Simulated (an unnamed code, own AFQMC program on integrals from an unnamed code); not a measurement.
# BSi− (singlet): quantum Monte Carlo beside coupled cluster at distance Si1–B2 = 2.795 Å, aug-cc-pVDZ

How near does AFQMC come to the top of the ladder for BSi− (singlet)?

Computed with the unnamed code, Gaussian basis, and an in-house AFQMC program on its integrals; all values are calculated. Level: aug-cc-pVDZ, frozen cores.

Plan: PBE (unrestricted); r2SCAN (unrestricted); PBE0 (unrestricted); B3LYP (unrestricted); wB97M-V (unrestricted); B2PLYP (unrestricted); CCSD(T) on RHF; CCSDT(Q) on RHF; Phaseless AFQMC, CISD trial on RHF; Phaseless AFQMC, single-determinant trial on RHF; UHF; CCSD(T) on UHF; CCSDT(Q) on UHF; Phaseless AFQMC, CISD trial on UHF; Phaseless AFQMC, single-determinant trial on UHF.

10 further runs of the same task are left out: 10 that didn't finish. Runs told in other sessions of the task aren't counted.

**1. The system**

The geometry derives from a PBE0/def2-TZVPD stationary point (not a proven minimum). One bond is set to the value named and the two fragments are kept rigid.

2 atoms, charge -1, spin multiplicity 1.

Atoms are counted from 1 here; the program's logs count them from 0.

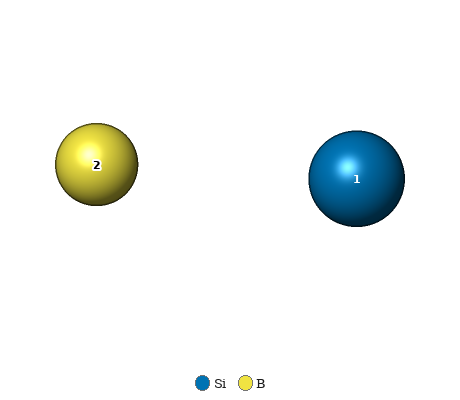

The structure; silicon blue, boron yellow; atoms are numbered from 1 in the order of the file.

**2. PBE (unrestricted)**

Contents of in.yaml:

```yaml
crystal:
  periodic: [false, false, false]
  atoms:
    - {symbol: Si, position_ang: [0.000000, 0.000000, 0.000000]}
    - {symbol: B, position_ang: [0.000000, 0.000000, 2.795000]}
basis:
  gaussian: {orbitals: aug-cc-pVDZ}
total_charge: -1
magnetization: {spin_polarized: true, initial_magnetization: 0}
hamiltonian: {xc: {name: PBE}}
output: {orbitals: {seedname: orbitals}}
```

On the command line:

```sh
dft run in.yaml --threads 1 --pin off --events-out ev --progress --plain --max-ram 1382MiB
```

Output:

```text
Functional definition: PBE
  name "PBE"
  cite "Perdew, Burke & Ernzerhof, Phys. Rev. Lett. 77, 3865 (1996) doi:10.1103/PhysRevLett.77.3865"
  parent pbe
  parameter kappa = 0.804
  parameter beta = 0.06672455060314922
  exchange = pbe_x(kappa = kappa, mu = beta*pi^2/3)
  correlation = pbe_c(beta = beta)
508 factors; their error is unknown
mean field evaluation 1: about -8541.8400 eV, gradient 7.9e0 eV
mean field evaluation 2: about -8522.3530 eV, gradient 3.5e1 eV
mean field evaluation 4: about -8542.3857 eV, gradient 3.1e0 eV
mean field evaluation 8: about -8542.4386 eV, gradient 2.1e0 eV
mean field evaluation 16: about -8542.9809 eV, gradient 6.3e-1 eV
mean field evaluation 32: about -8542.9769 eV, gradient 1.4e0 eV
mean field evaluation 64: about -8542.0857 eV, gradient 7.0e0 eV
mean field evaluation 96: about -8542.5615 eV, gradient 3.3e0 eV
mean field evaluation 128: about -8542.8113 eV, gradient 1.0e-1 eV
mean field evaluation 160: about -8542.9367 eV, gradient 5.9e-1 eV
mean field evaluation 192: about -8539.8028 eV, gradient 1.1e1 eV
mean field evaluation 224: about -8542.4509 eV, gradient 1.3e-1 eV
mean field -8542.99228692 eV, -313.9491758963 hartree, gradient 4.7e-6 eV, S^2 1.006892; 12 other end points of the search recorded, 0 dependent functions left out
reference -8542.99232030 eV, -313.9491771227 hartree; 10, 10 occupied and 40, 40 virtual orbitals, 508 factors
Total energy: -8542.99232030 eV, -313.9491771227 hartree
```

Wall time 7.5 s (1 thread of Intel Xeon 6975P-C (Granite Rapids), shared host).

From the report: ⟨S²⟩ of the determinant 1.007 (pure singlet: 0.00). The determinant of PBE (⟨S²⟩ 1.01) is far from a pure spin state, so its energy mixes those of several spin states; that is harmless only where they are near-degenerate.

**3. r2SCAN (unrestricted)**

Edit in.yaml of step 2 so:

```diff
@@ -9,3 +9,2 @@
 magnetization: {spin_polarized: true, initial_magnetization: 0}
-hamiltonian: {xc: {name: PBE}}
-output: {orbitals: {seedname: orbitals}}
+hamiltonian: {xc: {name: r2SCAN}}
```

Launched as before.

Output, shortened:

```text
Functional definition: r2SCAN
  name "r2SCAN"
  cite "Furness, Kaplan, Ning, Perdew & Sun, J. Phys. Chem. Lett. 11, 8208 (2020) doi:10.1021/acs.jpclett.0c02405"
  cite "Furness, Kaplan, Ning, Perdew & Sun, J. Phys. Chem. Lett. 11, 9248 (2020) doi:10.1021/acs.jpclett.0c03077"
  parent r2scan
[...]
508 factors; their error is unknown
[...]
mean field -8546.72863459 eV, -314.0864841403 hartree, gradient 2.7e-6 eV, S^2 1.176029; 25 other end points of the search recorded, 0 dependent functions left out
reference -8546.72869214 eV, -314.0864862554 hartree; 10, 10 occupied and 40, 40 virtual orbitals, 508 factors
Total energy: -8546.72869214 eV, -314.0864862554 hartree
```

Run time: 22 s. Hardware: 1 thread of Intel Xeon 6975P-C (Granite Rapids), shared host.

From the report: ⟨S²⟩ of the determinant 1.176 (pure singlet: 0.00). The determinant of r2SCAN (⟨S²⟩ 1.18) is far from a pure spin state, so its energy mixes those of several spin states; that is harmless only where they are near-degenerate.

**4. PBE0 (unrestricted)**

Edit in.yaml of step 3 so:

```diff
@@ -9,2 +9,3 @@
 magnetization: {spin_polarized: true, initial_magnetization: 0}
-hamiltonian: {xc: {name: r2SCAN}}
+hamiltonian: {xc: {name: PBE0}}
+output: {orbitals: {seedname: orbitals}}
```

Same command.

Output, shortened:

```text
Functional definition: PBE0
  name "PBE0"
  cite "Adamo & Barone, J. Chem. Phys. 110, 6158 (1999) doi:10.1063/1.478522"
  cite "Perdew, Burke & Ernzerhof, Phys. Rev. Lett. 77, 3865 (1996) doi:10.1103/PhysRevLett.77.3865"
  parent pbe
[...]
510 factors; integrals over basis functions are off by at most 6.8e-4 eV
[...]
mean field -8543.53335751 eV, -313.9690598735 hartree, gradient 8.5e-6 eV, S^2 1.123113; 15 other end points of the search recorded, 0 dependent functions left out
reference -8543.53338372 eV, -313.9690608368 hartree; 10, 10 occupied and 40, 40 virtual orbitals, 510 factors
Total energy: -8543.53338372 eV, -313.9690608368 hartree
```

Wall time 7 s (1 thread of Intel Xeon 6975P-C (Granite Rapids), shared host).

From the report: ⟨S²⟩ of the determinant 1.123 (pure singlet: 0.00). The determinant of PBE0 (⟨S²⟩ 1.12) is far from a pure spin state, so its energy mixes those of several spin states; that is harmless only where they are near-degenerate.

**5. B3LYP (unrestricted)**

Edit in.yaml of step 4 so:

```diff
@@ -9,3 +9,2 @@
 magnetization: {spin_polarized: true, initial_magnetization: 0}
-hamiltonian: {xc: {name: PBE0}}
-output: {orbitals: {seedname: orbitals}}
+hamiltonian: {xc: {name: B3LYP}}
```

Same command.

Output, shortened:

```text
Functional definition: B3LYP
  name "B3LYP"
  cite "Stephens, Devlin, Chabalowski & Frisch, J. Phys. Chem. 98, 11623 (1994) doi:10.1021/j100096a001"
  cite "Becke, Phys. Rev. A 38, 3098 (1988) doi:10.1103/PhysRevA.38.3098"
  cite "Lee, Yang & Parr, Phys. Rev. B 37, 785 (1988) doi:10.1103/PhysRevB.37.785"
  cite "Vosko, Wilk & Nusair, Can. J. Phys. 58, 1200 (1980) doi:10.1139/p80-159"
[...]
510 factors; integrals over basis functions are off by at most 6.8e-4 eV
[...]
mean field -8548.61795609 eV, -314.1559154250 hartree, gradient 3.3e-6 eV, S^2 1.006374; 19 other end points of the search recorded, 0 dependent functions left out
reference -8548.61812322 eV, -314.1559215669 hartree; 10, 10 occupied and 40, 40 virtual orbitals, 510 factors
Total energy: -8548.61812322 eV, -314.1559215669 hartree
```

It took 10 s on 1 thread of Intel Xeon 6975P-C (Granite Rapids), shared host.

From the report: ⟨S²⟩ of the determinant 1.006 (pure singlet: 0.00). The determinant of B3LYP (⟨S²⟩ 1.01) is far from a pure spin state, so its energy mixes those of several spin states; that is harmless only where they are near-degenerate.

**6. wB97M-V (unrestricted)**

Edit in.yaml of step 5 so:

```diff
@@ -9,2 +9,3 @@
 magnetization: {spin_polarized: true, initial_magnetization: 0}
-hamiltonian: {xc: {name: B3LYP}}
+hamiltonian: {xc: {name: wB97M-V}}
+output: {orbitals: {seedname: orbitals}}
```

Same command.

Output, shortened:

```text
Functional definition: wB97M-V
  name "wB97M-V"
  cite "Mardirossian & Head-Gordon, J. Chem. Phys. 144, 214110 (2016) doi:10.1063/1.4952647"
  cite "Becke, J. Chem. Phys. 107, 8554 (1997) doi:10.1063/1.475007"
  cite "Vydrov & Van Voorhis, J. Chem. Phys. 133, 244103 (2010) doi:10.1063/1.3521275"
  # Of w^i u^j: cxij and so on, Table III.
[...]
  gx(w, u) = 1 - cx + cx01*u + cx10*w
  gss(w, u) = css00 + css04*u^4 + css10*w + css20*w^2 + css43*w^4*u^3
  gos(w, u) = cos00 + cos10*w + (cos20 + cos21*u)*w^2 + (cos60 + cos61*u)*w^6
[...]
      + integral(e_c_pw_mod_opposite_spin*gos(b97_w_opposite, b97_u_opposite)) + vv10(b, c)
508 factors; their error is unknown
245 factors; integrals over basis functions are off by at most 1.1e-5 eV
[...]
mean field -8546.85285088 eV, -314.0910490050 hartree, gradient 2.0e-6 eV, S^2 1.002402; 7 other end points of the search recorded, 0 dependent functions left out
reference -8546.85287772 eV, -314.0910499913 hartree; 10, 10 occupied and 40, 40 virtual orbitals, 508 factors
Total energy: -8546.85287772 eV, -314.0910499913 hartree
```

Run time: 12 s. Hardware: 1 thread of Intel Xeon 6975P-C (Granite Rapids), shared host.

From the report: ⟨S²⟩ of the determinant 1.002 (pure singlet: 0.00). The determinant of wB97M-V (⟨S²⟩ 1.00) is far from a pure spin state, so its energy mixes those of several spin states; that is harmless only where they are near-degenerate.

**7. B2PLYP (unrestricted)**

Edit in.yaml of step 6 so:

```diff
@@ -9,3 +9,3 @@
 magnetization: {spin_polarized: true, initial_magnetization: 0}
-hamiltonian: {xc: {name: wB97M-V}}
-output: {orbitals: {seedname: orbitals}}
+hamiltonian: {xc: {name: B2PLYP}}
+correlation: {electrons: outside_noble_gas}
```

The command is unchanged.

Output, shortened:

```text
Functional definition: B2PLYP
  name "B2PLYP"
  cite "Grimme, J. Chem. Phys. 124, 034108 (2006) doi:10.1063/1.2148954"
  cite "Becke, Phys. Rev. A 38, 3098 (1988) doi:10.1103/PhysRevA.38.3098"
  cite "Lee, Yang & Parr, Phys. Rev. B 37, 785 (1988) doi:10.1103/PhysRevB.37.785"
[...]
510 factors; integrals over basis functions are off by at most 6.8e-4 eV
[...]
mean field -8542.38962379 eV, -313.9270284346 hartree, gradient 2.3e-6 eV, S^2 1.868755; 21 other end points of the search recorded, 0 dependent functions left out
6 core orbitals not correlated: weight in the atoms' cores, before any rotation towards them, 1.000 or more for the frozen orbitals, at most 0.000 for the correlated occupied ones
reference -8542.38973339 eV, -313.9270324624 hartree; 4, 4 occupied and 40, 40 virtual orbitals, 510 factors
second order -4.15287924 eV of doubles, -0.00000000 eV of singles
Total energy: -8543.51101079 eV, -313.9682386467 hartree
```

Wall time 11 s (1 thread of Intel Xeon 6975P-C (Granite Rapids), shared host).

From the report: ⟨S²⟩ of the determinant 1.869 (pure singlet: 0.00). The determinant of B2PLYP (⟨S²⟩ 1.87) is far from a pure spin state, so its energy mixes those of several spin states; that is harmless only where they are near-degenerate.

**8. CCSD(T) on RHF**

Contents of in.yaml:

```yaml
crystal:
  periodic: [false, false, false]
  atoms:
    - {symbol: Si, position_ang: [0.000000, 0.000000, 0.000000]}
    - {symbol: B, position_ang: [0.000000, 0.000000, 2.795000]}
basis:
  gaussian: {orbitals: aug-cc-pVDZ}
total_charge: -1
magnetization: {spin_polarized: false}
correlation: {method: ccsd_t, electrons: outside_noble_gas, hamiltonian_folder: ham}
```

Launched as before.

Output, shortened:

```text
Functional definition: HF
  name "HF"
  cite "Fock, Z. Phys. 61, 126 (1930) doi:10.1007/BF01340294"
  parent pbe
[...]
510 factors; integrals over basis functions are off by at most 6.8e-4 eV
[...]
mean field -8527.25483187 eV, -313.3708350903 hartree, gradient 8.7e-7 eV, S^2 0.000000; 12 other end points of the search recorded, 0 dependent functions left out; unrestricted orbitals would lower it
[...]
determinant -8527.25483187 eV, -313.3708350903 hartree, with singles and doubles -8532.63704841 eV, -313.5686278998 hartree
determinant -8525.85775415 eV, -313.3194934311 hartree, with singles and doubles -8531.93702011 eV, -313.5429023344 hartree
determinant -8525.69118621 eV, -313.3133721720 hartree, with singles and doubles -8531.93778905 eV, -313.5429305926 hartree
determinant -8524.21831650 eV, -313.2592452087 hartree, with singles and doubles -8529.11529754 eV, -313.4392059426 hartree
unrestricted determinant -8528.91617738 eV, -313.4318884118 hartree, S^2 2.0078
6 core orbitals not correlated: weight in the atoms' cores, before any rotation towards them, 1.000 or more for the frozen orbitals, at most 0.000 for the correlated occupied ones
reference -8527.25483187 eV, -313.3708350903 hartree; 4, 4 occupied and 40, 40 virtual orbitals, 510 factors
second order -4.16343342 eV of doubles, -0.00000000 eV of singles
cycle   1  -5.37756234 eV  change    4.7e-3 eV  update   8.0e-3
[...]
cycle  12  -5.38186522 eV  change    3.0e-6 eV  update   6.9e-6
perturbative correction -0.42868759 eV, -0.0157539784 hartree
Total energy: -8533.06538468 eV, -313.5843689675 hartree
```

Wall time 4.4 s (1 thread of Intel Xeon 6975P-C (Granite Rapids), shared host).

From the report: correlation -5.8106 eV; T1 0.085; largest double amplitude 0.08.

This run also writes the integrals to the folder ham.

**9. CCSDT(Q) on RHF**

Edit in.yaml of step 8 so:

```diff
@@ -9,2 +9,2 @@
 magnetization: {spin_polarized: false}
-correlation: {method: ccsd_t, electrons: outside_noble_gas, hamiltonian_folder: ham}
+correlation: {method: ccsdt_q, electrons: outside_noble_gas}
```

Launched as before.

Output, shortened:

```text
Functional definition: HF
  name "HF"
  cite "Fock, Z. Phys. 61, 126 (1930) doi:10.1007/BF01340294"
  parent pbe
[...]
859 factors; integrals over basis functions are off by at most 1.4e-7 eV
[...]
mean field -8527.25483299 eV, -313.3708351313 hartree, gradient 2.0e-6 eV, S^2 0.000000; 12 other end points of the search recorded, 0 dependent functions left out; unrestricted orbitals would lower it
[...]
determinant -8527.25483299 eV, -313.3708351313 hartree, with singles and doubles -8532.63704902 eV, -313.5686279223 hartree
determinant -8525.85775749 eV, -313.3194935537 hartree, with singles and doubles -8531.93702569 eV, -313.5429025395 hartree
determinant -8525.69119027 eV, -313.3133723214 hartree, with singles and doubles -8531.93779155 eV, -313.5429306842 hartree
determinant -8524.21831933 eV, -313.2592453125 hartree, with singles and doubles -8529.11530528 eV, -313.4392062271 hartree
unrestricted determinant -8528.91618045 eV, -313.4318885247 hartree, S^2 2.0078
6 core orbitals not correlated: weight in the atoms' cores, before any rotation towards them, 1.000 or more for the frozen orbitals, at most 0.000 for the correlated occupied ones
reference -8527.25483299 eV, -313.3708351313 hartree; 4, 4 occupied and 40, 40 virtual orbitals, 859 factors
second order -4.16344319 eV of doubles, -0.00000000 eV of singles
cycle   1  -4.79527537 eV  change   -6.3e-1 eV  update   1.6e-1
[...]
cycle  49  -5.90623844 eV  change   -3.4e-7 eV  update   4.9e-7
perturbative correction -0.11905860 eV, -0.0043753230 hartree
Total energy: -8533.28013003 eV, -313.5922607135 hartree
```

Wall time 12 s (1 thread of Intel Xeon 6975P-C (Granite Rapids), shared host).

From the report: correlation -6.0253 eV; T1 0.106; largest double amplitude 0.23.

**10. Phaseless AFQMC, CISD trial on RHF**

It reads the integrals that the CCSD(T) run on this determinant wrote.

On the command line:

```sh
afqmc ham --method phaseless --trial cisd --walkers 60 --populations 1 --least-time 40 --time-step 0.005 --steps-per-block 50 --equilibration-blocks 40 --max-blocks 300 --target-error 0.00068 --factor-cut 1e-05 --seed 7558 --release-times 0.24,0.51,0.99,1.62,2.4 --release-step 0.03 --release-every 4 --taylor-order 6
```

Output:

```text
orbitals 44  electrons 4 4  factors 313 of 510
reference energy -313.37083509 Eh
CCSD correlation -0.19777962 Eh in 17 cycles, weight of the determinant in the CISD state 0.7169
energy of the start -313.568615 Eh
 block  time / (1/Eh)  mean weight  energy / Eh
     1     0.250  0.9994  -313.565894
     2     0.500  1.0009  -313.567013
     3     0.750  0.9997  -313.570293
     4     1.000  1.0010  -313.571175
     5     1.250  1.0006  -313.573408
     6     1.500  0.9986  -313.574955
     7     1.750  1.0014  -313.576089
     8     2.000  0.9995  -313.585872
     9     2.250  1.0017  -313.631953
    10     2.500  0.9992  -313.605235
    17     4.250  1.0001  -313.584581
    25     6.250  0.9995  -313.590295
    33     8.250  0.9992  -313.600618
    41    10.250  0.9976  -313.601430
    49    12.250  1.0025  -313.587613
    57    14.250  0.9990  -313.594812
    65    16.250  1.0000  -313.589501
    73    18.250  0.9996  -313.584103
    81    20.250  1.0013  -313.577847
    89    22.250  0.9988  -313.581319
    97    24.250  1.0004  -313.582215
   105    26.250  1.0015  -313.599542
   113    28.250  0.9993  -313.580576
   121    30.250  1.0013  -313.588979
   129    32.250  1.0005  -313.589932
   137    34.250  0.9994  -313.593497
   145    36.250  1.0026  -313.582886
   153    38.250  1.0012  -313.597821
   161    40.250  0.9953  -313.588717
   169    42.250  0.9993  -313.573434
   177    44.250  1.0024  -313.594714
   185    46.250  1.0020  -313.588266
   193    48.250  1.0004  -313.583276
   201    50.250  1.0016  -313.597932
   209    52.250  0.9998  -313.586646
   217    54.250  0.9990  -313.575798
   225    56.250  1.0015  -313.578281
   233    58.250  1.0001  -313.591232
   241    60.250  1.0004  -313.591139
   249    62.250  0.9959  -313.555554
   257    64.250  0.9999  -313.577589
   265    66.250  0.9991  -313.596019
   273    68.250  0.9996  -313.592576
   281    70.250  0.9977  -313.589371
   289    72.250  1.0019  -313.576345
   297    74.250  0.9998  -313.584249
   305    76.250  0.9995  -313.589409
   313    78.250  1.0025  -313.601796
   321    80.250  0.9989  -313.581856
   329    82.250  1.0000  -313.583858
   337    84.250  0.9983  -313.578929
blocks merged  error / Eh  count
     1  0.000561  300
     2  0.000702  150
     4  0.000895  75
     8  0.000999  37
    16  0.000957  18
    32  0.000723  9
released: time / (1/Eh)  energy / Eh  error  mean overlap
  0.24  -313.584449  0.001644  0.9977
  0.51  -313.586663  0.001481  0.9865
  0.99  -313.587587  0.001463  0.9879
  1.62  -313.589162  0.001548  0.9778
  2.40  -313.588380  0.004754  0.9841
energy -313.586191 +/- 0.000999 Eh
```

Energy -8533.1150 ± 0.0272 eV. Caveats: constraint bias not in the error.

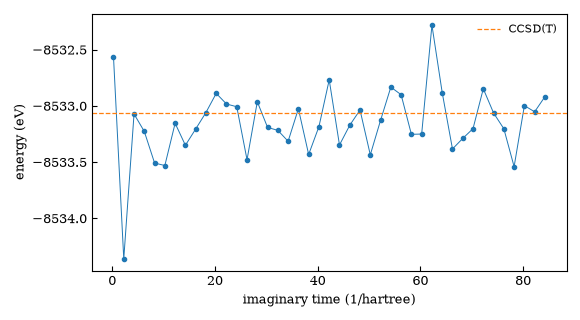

Block energies along the walk.

**11. Phaseless AFQMC, single-determinant trial on RHF**

It reads the integrals that the CCSD(T) run on this determinant wrote.

On the command line:

```sh
afqmc ham --method phaseless --trial hf --walkers 120 --populations 1 --least-time 40 --time-step 0.005 --steps-per-block 20 --equilibration-blocks 160 --max-blocks 600 --target-error 0.00204 --factor-cut 1e-05 --seed 5050 --taylor-order 6
```

Output:

```text
orbitals 44  electrons 4 4  factors 313 of 510
reference energy -313.37083509 Eh
CCSD correlation -0.19777962 Eh in 17 cycles, weight of the determinant in the CISD state 0.7169
energy of the start -313.370835 Eh
 block  time / (1/Eh)  mean weight  energy / Eh
     1     0.100  1.0001  -313.390894
     2     0.200  1.0015  -313.409242
     3     0.300  1.0018  -313.423739
     4     0.400  1.0006  -313.441406
     5     0.500  1.0013  -313.446655
     6     0.600  1.0006  -313.455519
     7     0.700  1.0007  -313.465138
     8     0.800  1.0007  -313.479855
     9     0.900  1.0004  -313.490727
    10     1.000  1.0004  -313.497547
    20     2.000  0.9995  -313.539263
    39     3.900  1.0006  -313.550214
    58     5.800  1.0002  -313.604100
    77     7.700  0.9989  -313.545312
    96     9.600  0.9990  -313.578804
   115    11.500  1.0029  -313.669668
   134    13.400  1.0007  -313.577545
   153    15.300  1.0003  -313.590206
   172    17.200  1.0007  -313.573371
   191    19.100  1.0009  -313.581605
   210    21.000  0.9993  -313.570258
   229    22.900  1.0012  -313.569134
   248    24.800  0.9984  -313.585047
   267    26.700  0.9993  -313.524232
   286    28.600  0.9997  -313.620692
   305    30.500  0.9987  -313.578466
   324    32.400  1.0007  -313.586209
   343    34.300  1.0001  -313.577247
   362    36.200  1.0004  -313.577783
   381    38.100  1.0025  -313.580220
   400    40.000  0.9988  -313.564457
   419    41.900  1.0007  -313.586102
   438    43.800  1.0001  -313.581957
   457    45.700  1.0009  -313.549121
   476    47.600  0.9995  -313.550268
   495    49.500  0.9990  -313.586790
   514    51.400  1.0021  -313.576068
   533    53.300  1.0000  -313.578613
   552    55.200  1.0003  -313.601938
   571    57.100  1.0007  -313.584599
   590    59.000  1.0007  -313.601426
   609    60.900  0.9996  -313.610451
   628    62.800  0.9986  -313.601648
   647    64.700  1.0000  -313.595901
   666    66.600  1.0015  -313.614945
   685    68.500  1.0006  -313.621943
   704    70.400  1.0008  -313.565376
   723    72.300  1.0006  -313.562176
   742    74.200  0.9991  -313.566582
blocks merged  error / Eh  count
     1  0.000979  600
     2  0.001315  300
     4  0.001761  150
     8  0.002327  75
    16  0.002936  37
    32  0.003887  18
    64  0.004799  9
energy -313.580438 +/- 0.003887 Eh
```

Energy -8532.9584 ± 0.1058 eV. The run doesn't count as converged. Caveats: constraint bias not in the error; error not settled; error above the target. The error still grows with block length (0.0799 to 0.1306 eV), so the bar may be too small.

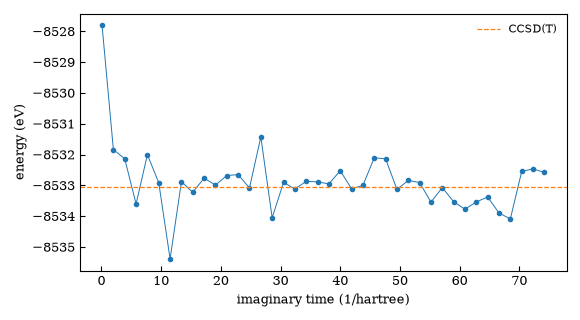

Block energies along the walk.

**12. UHF**

Edit in.yaml of step 9 so:

```diff
@@ -8,3 +8,4 @@
 total_charge: -1
-magnetization: {spin_polarized: false}
-correlation: {method: ccsdt_q, electrons: outside_noble_gas}
+magnetization: {spin_polarized: true, initial_magnetization: 0}
+hamiltonian: {xc: hf}
+output: {orbitals: {seedname: orbitals}}
```

On the command line:

```sh
dft run in.yaml --threads 1 --pin off --events-out ev --progress --plain --max-ram 1382MiB
```

Output, shortened:

```text
Functional definition: HF
  name "HF"
  cite "Fock, Z. Phys. 61, 126 (1930) doi:10.1007/BF01340294"
  parent pbe
[...]
510 factors; integrals over basis functions are off by at most 6.8e-4 eV
[...]
mean field -8528.91617739 eV, -313.4318884120 hartree, gradient 1.3e-5 eV, S^2 2.007768; 16 other end points of the search recorded, 0 dependent functions left out
reference -8528.91617739 eV, -313.4318884120 hartree; 10, 10 occupied and 40, 40 virtual orbitals, 510 factors
Total energy: -8528.91617739 eV, -313.4318884120 hartree
```

Run time: 3.3 s. Hardware: 1 thread of Intel Xeon 6975P-C (Granite Rapids), shared host.

From the report: ⟨S²⟩ of the determinant 2.008 (pure singlet: 0.00). The determinant of HF (⟨S²⟩ 2.01) is far from a pure spin state, so its energy mixes those of several spin states; that is harmless only where they are near-degenerate.

(Continued in part 2 of 2.)
